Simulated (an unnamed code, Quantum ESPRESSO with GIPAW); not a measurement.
# ⁴³Ca MAS NMR of CaF₂ at two fields

CaF₂ in the orthorhombic space group Pmc2₁. GIPAW with PBEsol, as programmed for Quantum ESPRESSO, gave the shielding tensors, after the atoms had been relaxed in the given cell. The field gradients at the nuclei come from a PBEsol calculation by the unnamed code on the same atoms. Shifts (zero: Ca²⁺ in water) follow from the shieldings by a line fitted to 5 measured values of other solids, which scatter about it by 6.0 ppm. ⁴³Ca has spin 7/2. Drawn is its central transition under fast spinning, to second order in the quadrupolar coupling, with 0.79 ppm of broadening; dotted lines mark the isotropic shift.

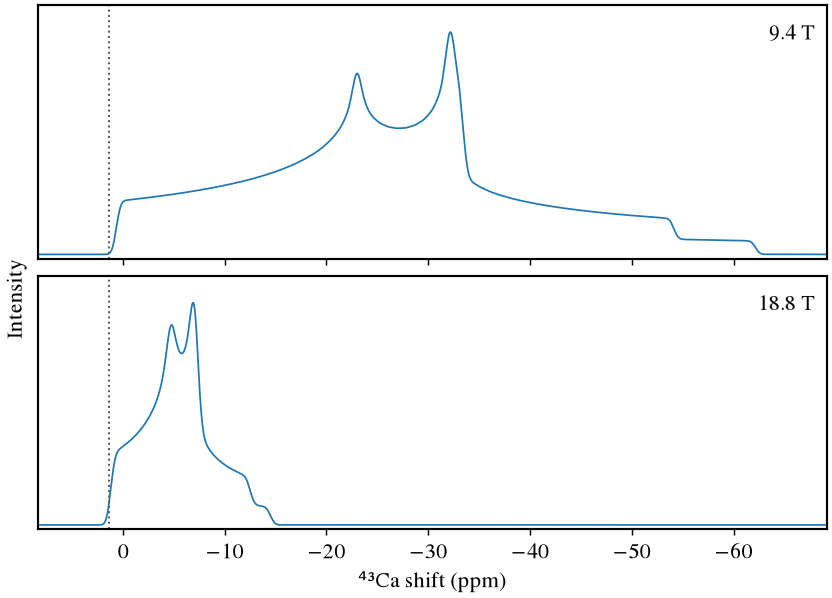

| site | neighbours | atoms in the computed cell | shift (ppm) | C_Q (MHz) | η |
| --- | --- | --- | --- | --- | --- |
| Ca | seven F at 2.22 to 2.43 Å | 2 | 1.4 | 2.59 | 0.71 |

The steps and horns of the line aren't separate sites; they belong to crystallites turned differently against the field. The second-order effect pulls the line to the right of its isotropic position, the centre of gravity of Ca by 27.4 ppm at 9.4 T and by 6.8 ppm at 18.8 T. In ppm it falls with the square of the field, so the width shrinks by the same factor, 4.0. This is not the usual form of CaF₂, which has the space group Fm3̄m.

Wall times in the study that this comes from, which may hold more runs than are used here (PBEsol, CaF2, 6 atoms, k-mesh 5×4×3), on shared hosts:

| program | run | cutoff | hardware | wall time |
| --- | --- | --- | --- | --- |
| unnamed code | SCF and fields at the nuclei | 420 eV | 4 threads of Arm Neoverse V1 | 1.4 s |

Each time is that of one step. Some steps read the files of earlier runs, which need not all be listed here.

[This study's Quantum ESPRESSO runs used a patched development version (8.0dev).]
